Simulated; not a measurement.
## The vacancy V_C (site 1) in SiC (P6_3mc) at charge 0

Wanted: the geometry of V_C (site 1) at charge 0 in SiC (P6_3mc), and the states that it brings. We take a cell of 108 host atoms with 1 C taken out.

Calculated with an electronic-structure code; plane-wave PAW DFT, r2SCAN; relaxation and single points of a defect supercell.

## (1) The structure

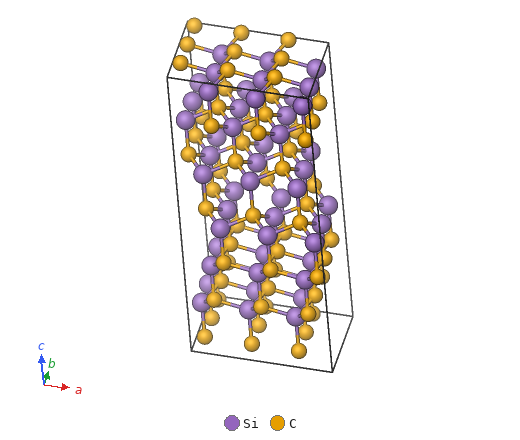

Start, viewed slightly off an axis; silicon purple, carbon orange. Bonds to atoms that aren't drawn are left out. Some periodic images of atoms are drawn too.

The cell holds 107 atoms: 54 Si and 53 C. Its edges and angles: a = 9.097 Å, b = 9.097 Å, c = 14.881 Å, α = 90.0°, β = 90.0°, γ = 120.0°. It derives from SiC (space group P6_3mc). Nearest the centre at fractional (0.556, 0.444, 0.542): Si88 at 1.86 Å, Si53 at 1.86 Å, Si100 at 1.86 Å, Si51 at 1.86 Å, C47 at 3.03 Å, C94 at 3.03 Å, C11 at 3.03 Å, C106 at 3.03 Å.

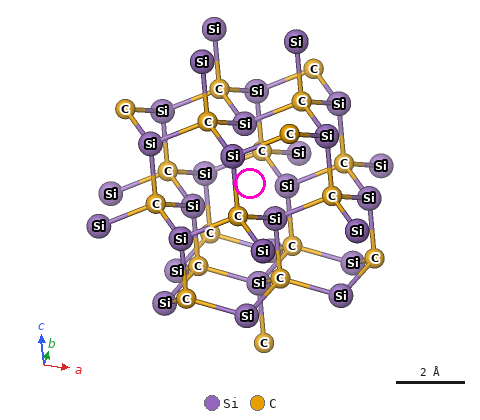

The atoms within 5 Å of the centre. A ring marks the centre wherever it is empty.

Screening for the image-charge correction: ε∞ = (7.09, 7.09, 7.35), ε0 = (10.43, 10.43, 10.95), computed on the host (DFPT, PBEsol, on the r2SCAN cell), and a cell off the functional's own equilibrium shifts the ionic part.

The relaxed host is scaled by −1.5 % along all axes; the dielectric constants are those of the unstrained host.

The cell's shortest repeat is 9.1 Å.

## (2) Geometry, r2SCAN

Each atom starts 0.05 Å or so off its site in a random direction: a symmetric start keeps its symmetry, and would miss off-centre moves and Jahn–Teller distortions. Forces are taken at one point at (¼, ¼, ¼).

Contents of q0.relax/input.yaml:

```yaml
crystal:
  lattice:
    - [3.032485, 0.0, 0.0]
    - [-1.5162425, 2.62620905, 0.0]
    - [0.0, 0.0, 14.88124644]
  atoms:
    - { symbol: Si, position: [0.33333333, 0.66666667, 0.8329854] }
    - { symbol: Si, position: [0.66666667, 0.33333333, 0.3329854] }
    - { symbol: Si, position: [0.66666667, 0.33333333, 0.66650102] }
    - { symbol: Si, position: [0.33333333, 0.66666667, 0.16650102] }
    - { symbol: Si, position: [0.0, 0.0, 0.49972248] }
    - { symbol: Si, position: [0.0, 0.0, 0.99972248] }
    - { symbol: C, position: [0.0, 0.0, 0.87436694] }
    - { symbol: C, position: [0.0, 0.0, 0.37436694] }
    - { symbol: C, position: [0.33333333, 0.66666667, 0.70799668] }
    - { symbol: C, position: [0.66666667, 0.33333333, 0.20799668] }
    - { symbol: C, position: [0.66666667, 0.33333333, 0.54152848] }
    - { symbol: C, position: [0.33333333, 0.66666667, 0.04152848] }
  supercell: [3, 3, 1]
  defects: [{ vacancy: 58 }]
basis:
  ecutwfc: 500
  xc_grid: 2
hamiltonian:
  xc: r2scan
  pseudopotentials: { kind: paw, paw: { folder: soft_1 } }
kpoints:
  mp_grid: { grid: [1, 1, 1], shift: [0.25, 0.25, 0.25] }
scf:
  occupations: { method: fixed }
  max_iter: 80
output:
  forces: true
  charged_corrections:
    epsilon: [7.09, 7.09, 7.35]
    static_epsilon: [10.43, 10.43, 10.95]
relax:
  f_tol: 0.02
  max_steps: 80
  random_displacement: { amplitude: 0.05, seed: 2495 }
checkpoint:
  write: "../q0.relax.run"
  compress: false
  write_wavefunctions: true
  write_every: 100000
```

Started as:

```
$ dft run input.yaml --threads 4 --pin off --max-ram 15073MiB --backend cpu --events-out ev --progress --plain --runs-dir out
```

Numbers of over 12 decimals in the logs are rounded to 6 here.

The log of the run:

```text
[... repeated set-up lines and file paths are left out, and long positions are rounded to six places ...]
Engine: dft, aarch64-unknown-linux-gnu
Pseudopotentials: kind: paw
Pseudopotential: Si, paw, valence charge 4, recommended cutoff 500 eV (meta_gga), soft_1/Si.paw
Pseudopotential: C, paw, valence charge 4, recommended cutoff 500 eV (meta_gga), soft_1/C.paw
Functional definition: r2SCAN
  parameter k0 = 0.174
  parameter k1 = 0.065
  parameter a1 = 4.9479
  exchange = r2scan_x(k0 = k0, k1 = k1, a1 = a1)
  correlation = r2scan_c
Crystal: 107 atoms, lattice volume = 1066.620 Å³
Basis set: ecut = 500 eV, 27187 PW (Γ), exchange–correlation on 144×144×240 points (8 copies of the dense FFT grid, shifted against one another)
Bands: 321, of which v1, the nominal top of the filled ones, is band 214 counted from 1 (213 counted from 0)
Symmetry: 1 space group operations
k-points: 1
Non-local potential: Si, projectors of the file, l = 0: 2, l = 1: 2, l = 2: 1
Non-local potential: C, projectors of the file, l = 0: 2, l = 1: 2, l = 2: 1
PAW form: soft (Blöchl's): semilocal exchange-correlation on the pseudo side does not see the compensation charge
PAW frozen core: Si, regenerated for the run's functional (the file was generated under x = pbe(κ = 0.804, μ = 0.219515), c = pbe(β = 0.066725))
PAW frozen core: C, regenerated for the run's functional (the file was generated under x = pbe(κ = 0.804, μ = 0.219515), c = pbe(β = 0.066725))
PAW one-centre angular grid: Si, 302 points (default); XC on 160 Gauss nodes
PAW one-centre angular grid: C, 302 points (default); XC on 219 of its mesh's 2255 points in the sphere
Initial density: superposition of atomic densities (chi_scale 0.1, normalization cell, long waves kept (reshape's long-wave potential 0.15 eV rms))
Initial wavefunctions: pseudopotential atomic-orbital guess
Functional: x = r2scan, c = r2scan; τ floored in thin density (d = 2e-4 eV/Å³)
SCF iter   1: F=—  HF=-47935.427205 eV  |F-HF|=—  |Δ(HF+E_count)|=         —  Δρ=1.40e-1  dr2=2.53e2  dr2_τ=3.00e1  ethr=3.10e-3  ⟨swp⟩=5.0  Hψ=1102  notcnv=0  defer=105
preconditioner: auto → Resta (q_TF=auto, 2.343 Å⁻¹)  ε∞=3.8  [insulator: Δε(μ)=0.144 eV  Ē_g=13.999 eV  n_scr=244 (ndim 8)  ℏωp=23.5 eV  f_vac=0.000  ε∞_Penn≈3.8]
SCF iter   2: F=—  HF=-47871.617584 eV  |F-HF|=—  |Δ(HF+E_count)|=    6.38e1  Δρ=5.13e-2  dr2=2.64e1  dr2_τ=2.89e0  ethr=3.10e-3  ⟨swp⟩=4.0  Hψ=676  notcnv=0  defer=105
SCF iter   3: F=—  HF=-47872.857968 eV  |F-HF|=—  |Δ(HF+E_count)|=    1.24e0  Δρ=1.88e-2  dr2=2.51e0  dr2_τ=8.92e-2  ethr=3.10e-3  ⟨swp⟩=3.0  Hψ=510  notcnv=0  defer=105
SCF iter   4: F=—  HF=-47873.466423 eV  |F-HF|=—  |Δ(HF+E_count)|=   6.08e-1  Δρ=5.50e-3  dr2=7.57e-1  dr2_τ=1.40e-2  ethr=5.88e-4  ⟨swp⟩=4.0  Hψ=439  notcnv=0  defer=105
SCF iter   5: F=—  HF=-47873.386995 eV  |F-HF|=—  |Δ(HF+E_count)|=   7.94e-2  Δρ=1.58e-3  dr2=3.54e-2  dr2_τ=1.73e-3  ethr=1.77e-4  ⟨swp⟩=4.0  Hψ=368  notcnv=0  defer=105
SCF iter   6: F=—  HF=-47873.387139 eV  |F-HF|=—  |Δ(HF+E_count)|=   1.44e-4  Δρ=7.16e-4  dr2=9.18e-3  dr2_τ=2.23e-4  ethr=8.26e-6  ⟨swp⟩=4.0  Hψ=494  notcnv=0  defer=105
SCF iter   7: F=—  HF=-47873.387017 eV  |F-HF|=—  |Δ(HF+E_count)|=   1.22e-4  Δρ=3.29e-4  dr2=1.94e-3  dr2_τ=5.77e-5  ethr=2.14e-6  ⟨swp⟩=3.0  Hψ=421  notcnv=0  defer=105
SCF iter   8: F=—  HF=-47873.387023 eV  |F-HF|=—  |Δ(HF+E_count)|=   6.07e-6  Δρ=9.51e-5  dr2=9.98e-5  dr2_τ=4.72e-6  ethr=4.54e-7  ⟨swp⟩=3.0  Hψ=382  notcnv=0  defer=105
SCF iter   9: F=-47873.387045 eV  HF=-47873.387045 eV  |F-HF|=6.23e-7  |Δ(HF+E_count)|=   2.24e-5  Δρ=2.66e-5  dr2=8.73e-6  dr2_τ=3.57e-7  ethr=2.34e-9  ⟨swp⟩=3.0  Hψ=1189  notcnv=0
SCF 1 converged in 9 iterations: F = -47873.387045 eV  dr2 = 8.73e-6
  greatest PAW one-centre occupation: 0.675 electrons in one spin orbital (limit 2), on the C atom at site 32 (counted from 0), in its partial waves of l = 0
relax step   1: F+E_penalty+E_count = -47873.38704460 eV  Δ(F+E_penalty+E_count) = +0.000e0 eV  max|allowed force component| = 2.573e0 eV/Å  Δτ_max = 0.0000 Å  (9 SCF iters, dr2 threshold 1.00e-5 eV, accepted)
[... the SCF cycles and remarks between the steps are left out from here to the last step ...]
relax step   2: F+E_penalty+E_count = -47876.77312526 eV  Δ(F+E_penalty+E_count) = -3.386e0 eV  max|allowed force component| = 1.208e0 eV/Å  Δτ_max = 0.1491 Å  (6 SCF iters, dr2 threshold 1.00e-4 eV, accepted)
relax step   3: F+E_penalty+E_count = -47877.99823014 eV  Δ(F+E_penalty+E_count) = -1.225e0 eV  max|allowed force component| = 5.368e-1 eV/Å  Δτ_max = 0.1636 Å  (6 SCF iters, dr2 threshold 9.12e-5 eV, accepted)
relax step   4: F+E_penalty+E_count = -47878.12780755 eV  Δ(F+E_penalty+E_count) = -1.296e-1 eV  max|allowed force component| = 2.598e-1 eV/Å  Δτ_max = 0.0598 Å  (5 SCF iters, dr2 threshold 5.69e-5 eV, accepted)
relax step   5: F+E_penalty+E_count = -47877.97864537 eV  Δ(F+E_penalty+E_count) = +1.492e-1 eV  max|allowed force component| = 1.383e0 eV/Å  Δτ_max = 0.2000 Å  (5 SCF iters, dr2 threshold 1.33e-5 eV, rejected (line search))
relax step   6: F+E_penalty+E_count = -47878.15150546 eV  Δ(F+E_penalty+E_count) = -2.370e-2 eV  max|allowed force component| = 1.373e-1 eV/Å  Δτ_max = 0.0372 Å  (7 SCF iters, accepted)
relax step   7: F+E_penalty+E_count = -47878.15333834 eV  Δ(F+E_penalty+E_count) = -1.833e-3 eV  max|allowed force component| = 5.079e-2 eV/Å  Δτ_max = 0.0148 Å  (4 SCF iters, dr2 threshold 4.41e-6 eV, accepted)
SCF iter   1: F=—  HF=-47878.153963 eV  |F-HF|=—  |Δ(HF+E_count)|=         —  Δρ=1.16e-4  dr2=1.37e-4  dr2_τ=1.02e-4  ethr=3.72e-7  ⟨swp⟩=5.0  Hψ=614  notcnv=0  defer=105
SCF iter   2: F=—  HF=-47878.153969 eV  |F-HF|=—  |Δ(HF+E_count)|=   5.70e-6  Δρ=6.46e-5  dr2=3.71e-5  dr2_τ=2.82e-7  ethr=3.19e-8  ⟨swp⟩=2.0  Hψ=490  notcnv=0  defer=105
SCF iter   3: F=—  HF=-47878.153718 eV  |F-HF|=—  |Δ(HF+E_count)|=   2.51e-4  Δρ=1.03e-5  dr2=8.23e-7  dr2_τ=9.27e-8  ethr=8.68e-9  ⟨swp⟩=2.0  Hψ=413  notcnv=0  defer=100
SCF iter   4: F=-47878.153718 eV  HF=-47878.153718 eV  |F-HF|=1.93e-8  |Δ(HF+E_count)|=   2.72e-7  Δρ=3.13e-6  dr2=7.68e-8  dr2_τ=5.40e-9  ethr=2.34e-11  ⟨swp⟩=5.0  Hψ=1123  notcnv=0
SCF 8 converged in 4 iterations: F = -47878.153718 eV  dr2 = 7.68e-8
relax step   8: F+E_penalty+E_count = -47878.15371828 eV  Δ(F+E_penalty+E_count) = -3.799e-4 eV  max|allowed force component| = 1.297e-2 eV/Å  Δτ_max = 0.0039 Å  (4 SCF iters, accepted)
NSCF: frozen V_eff on 1 k-points
the band table was solved once a step of the walk had ended and its energy, with any forces and stress, was formed, with the checks that follow a solve (1669 applications of the Hamiltonian). They found nothing against the state; [...]
iter 1 solved again at ethr=1.79e-11 eV; its pass at ethr=3.10e-3 eV (dr2=7.68e-8 eV) is discarded
SCF iter   1: F=—  HF=-47878.153718 eV  |F-HF|=—  |Δ(HF+E_count)|=         —  Δρ=3.13e-6  dr2=7.68e-8  dr2_τ=5.40e-9  ethr=1.79e-11  ⟨swp⟩=1.0  Hψ=894  notcnv=0
SCF iter   2: F=-47878.153718 eV  HF=-47878.153718 eV  |F-HF|=1.34e-8  |Δ(HF+E_count)|=   1.93e-8  Δρ=1.81e-6  dr2=2.37e-8  dr2_τ=5.82e-10  ethr=1.79e-11  ⟨swp⟩=4.0  Hψ=745  notcnv=0
SCF 9 converged in 2 iterations: F = -47878.153718 eV  dr2 = 2.37e-8
NSCF: frozen V_eff on 1 k-points
the band table was solved once a step of the walk had ended and its energy, with any forces and stress, was formed, with the checks that follow a solve (1046 applications of the Hamiltonian). They found nothing against the state; [...]
SCF converged after 2 iterations
Free energy (F): -47878.153718 eV
Harris-Foulkes:  -47878.153718 eV  (|F-HF|=1.34e-8)
Internal energy: -47878.153718 eV  (E = F + TS)
E sigma→0 (E₀):  -47878.153718 eV
Fermi energy:    10.807510 eV
--- Per-component energies (eV) ---
  E_band       = 1531.428467
  E_kinetic    = 7241.125690
  E_local      = -5013.092965  (includes V_loc(G=0)·N_el)
  E_nonlocal   = 2383.242949
  E_hartree    = 1743.112081
  E_xc         = -5471.692532
  E_vxc        = -6353.725110  (∫ρ·V_xc dr)
  E_paw        = -33382.474822  (= ΣΔE_a)
  E_vpaw       = -507.076553  (= ΣTr[D̂ρ^β])
  E_aug_tail   = 0.000776  (compensation charges beyond the density's cutoff)
  E_vtau       = 294.729614  (kinetic-family band-sum trace: ∫τ·v_τ [+ j·A + Jᵃ·Aᵃ] dr)
  E_ewald      = -15372.934491
  E_core_change = -5.440403  (= ΣΔE_core)
  E_smearing   = -0.000000  (= −TS)
  E_closure    = 0.000000  (closes the sum)
  Σ components = -47878.153718   (vs F -47878.153718, Δ=0.00e0)
--- Forces (eV/Å), atoms counted from 1 ---
  atom   1  Si    -0.00044906     0.00025975    -0.00208123
  atom   2  Si     0.00065476    -0.00206761     0.00170185
  [... 8 atoms left out ...]
  atom  11  C      0.00240335    -0.00357511     0.00011380
  [... 11 atoms left out ...]
  atom  23  C      0.00504170     0.00154238    -0.00258802
  [... 23 atoms left out ...]
  atom  47  C      0.00219426    -0.00245367    -0.00025837
  [... 3 atoms left out ...]
  atom  51  Si     0.00232754    -0.00871556     0.00173451
  [... 1 atom left out ...]
  atom  53  Si    -0.00995206     0.00020886     0.00606069
  [... 16 atoms left out ...]
  atom  70  C     -0.00013103    -0.00184990     0.00459764
  [... 17 atoms left out ...]
  atom  88  Si    -0.01146245     0.00339466     0.00169821
  [... 5 atoms left out ...]
  atom  94  C      0.01306899     0.00208094    -0.00151704
  [... 5 atoms left out ...]
  atom 100  Si     0.00668747     0.00256523    -0.00502104
  [... 5 atoms left out ...]
  atom 106  C     -0.00071009    -0.00256044     0.00080880
  [... 1 atom left out ...]
  max |Σ_I F_I| component: 4.24e-2 eV/Å
--- Band table (eV) ---
  k-point 0: bands = ["-6.2493", "-5.9577", "-5.7589", "-5.7238", [... 313 left out ...] "18.9064", "18.9338", "18.9612", "18.9924"]
--- Relaxed structure (8 steps of the walk, 7 accepted, 0 SCFs on fresh bases) ---
  F+E_penalty+E_count = -47878.15371828 eV   max|allowed force component| = 1.297e-2 eV/Å
  atoms:
    - { symbol: Si, position: [0.113149, 0.223355, 0.832730] }
    - { symbol: Si, position: [0.218043, 0.105276, 0.331957] }
    [... 8 atoms left out ...]
    - { symbol: C, position: [0.218641, 0.103471, 0.540610] }
    [... 11 atoms left out ...]
    - { symbol: C, position: [0.230166, 0.440210, 0.541096] }
    [... 23 atoms left out ...]
    - { symbol: C, position: [0.550800, 0.104527, 0.541123] }
    [... 3 atoms left out ...]
    - { symbol: Si, position: [0.572911, 0.473659, 0.660224] }
    [... 1 atom left out ...]
    - { symbol: Si, position: [0.341807, 0.319705, 0.495096] }
    [... 16 atoms left out ...]
    - { symbol: C, position: [0.554264, 0.779605, 0.543464] }
    [... 17 atoms left out ...]
    - { symbol: Si, position: [0.642488, 0.321144, 0.496143] }
    [... 5 atoms left out ...]
    - { symbol: C, position: [0.875435, 0.440686, 0.541251] }
    [... 5 atoms left out ...]
    - { symbol: Si, position: [0.665634, 0.662179, 0.515518] }
    [... 5 atoms left out ...]
    - { symbol: C, position: [0.893340, 0.781621, 0.543654] }
    [... 1 atom left out ...]
```

Wall time 3.6 min (4 threads of Arm Neoverse V2, shared host); peak memory 2.9 GiB; 14 min of CPU time.

The steps of the relaxation:

```
step  energy less that of the first step (eV)  largest force component (eV/Å)
   1                                   0.0000                          2.5728
   2                                  -3.3861                          1.2078
   3                                  -4.6112                          0.5368
   4                                  -4.7408                          0.2598
   5                                  -4.5916                          1.3833
   6                                  -4.7645                          0.1373
   7                                  -4.7663                          0.0508
   8                                  -4.7667                          0.0130
```

Relaxation step 5 was tried and not accepted.

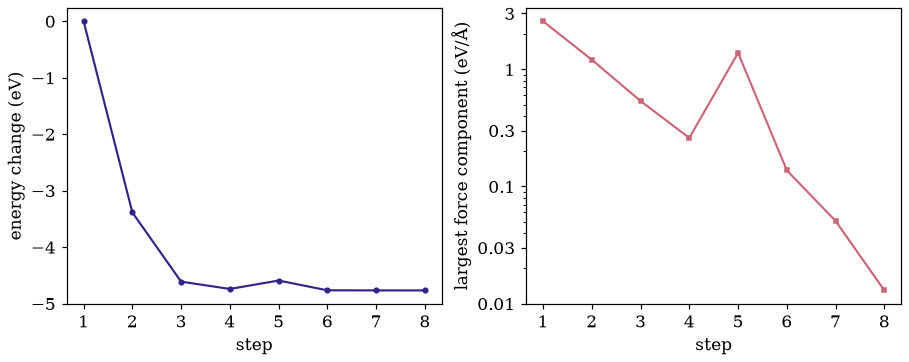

Energy and largest force along the relaxation.

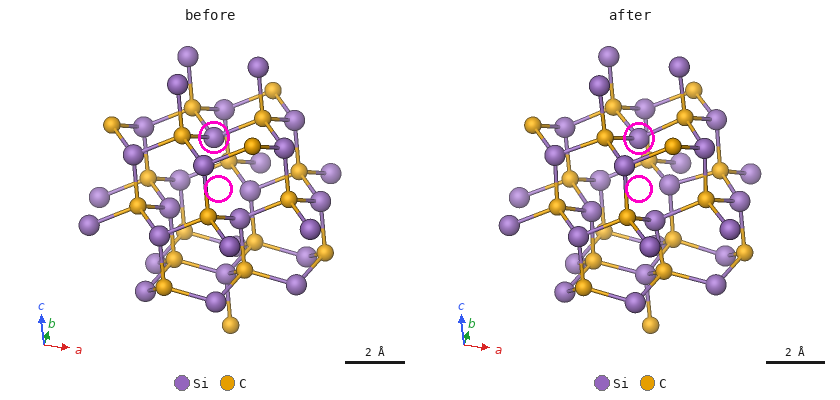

Before and after: the atoms that start within 5 Å of the centre. Si51, which moves most, is ringed if it is among them. A ring with no atom in it marks the empty centre.

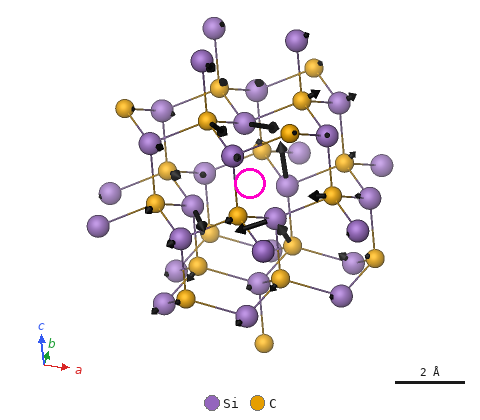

Displacements in the relaxation from the typed sites near the centre, exaggerated, the mean shift taken out; the longest in the cell stands for 0.25 Å. A ring marks the centre wherever it is empty.

The atoms that moved most (Å, from the sites as typed, ahead of the random displacement, the mean shift of all atoms taken out):

```
 atom      dx      dy      dz  length
 Si51   0.022   0.234  -0.097   0.254
Si100   0.008  -0.032   0.232   0.234
 Si88  -0.168  -0.093  -0.056   0.200
 Si53   0.136  -0.104  -0.072   0.185
  C45   0.006   0.129  -0.107   0.168
 C103  -0.009  -0.079   0.126   0.149
  C94  -0.109  -0.026  -0.007   0.112
  C23   0.088  -0.030  -0.010   0.094
```

The largest force component ends at 0.0130 eV/Å, within the tolerance of 0.02 eV/Å. The energy fell by 4.77 eV, counted from the randomly displaced start.

The atoms nearest to the centre after the run:

```
 atom  distance (Å)
Si100         1.759
 Si51         1.781
 Si88         1.796
 Si53         1.828
  C45         2.876
 C103         2.888
  C94         2.927
  C23         2.941
```

(Continued in part 2 of 2.)

[Logs are printed without paths, hosts, clocks, repeated set-up lines and the standing remarks that a program may print on its own settings, such as how far it seeks lower states.]

[Hosts, paths, dates, database ids (printed as entryN), source tags and the programs' standing remarks are cut or masked in the printed files.]

[A defect's name tells the site on which it was built; relaxed atoms can leave that site.]

[For some hosts the program warned that the k-mesh of the response run may be too coarse for force constants and the static dielectric constant; such warnings are not shown here.]
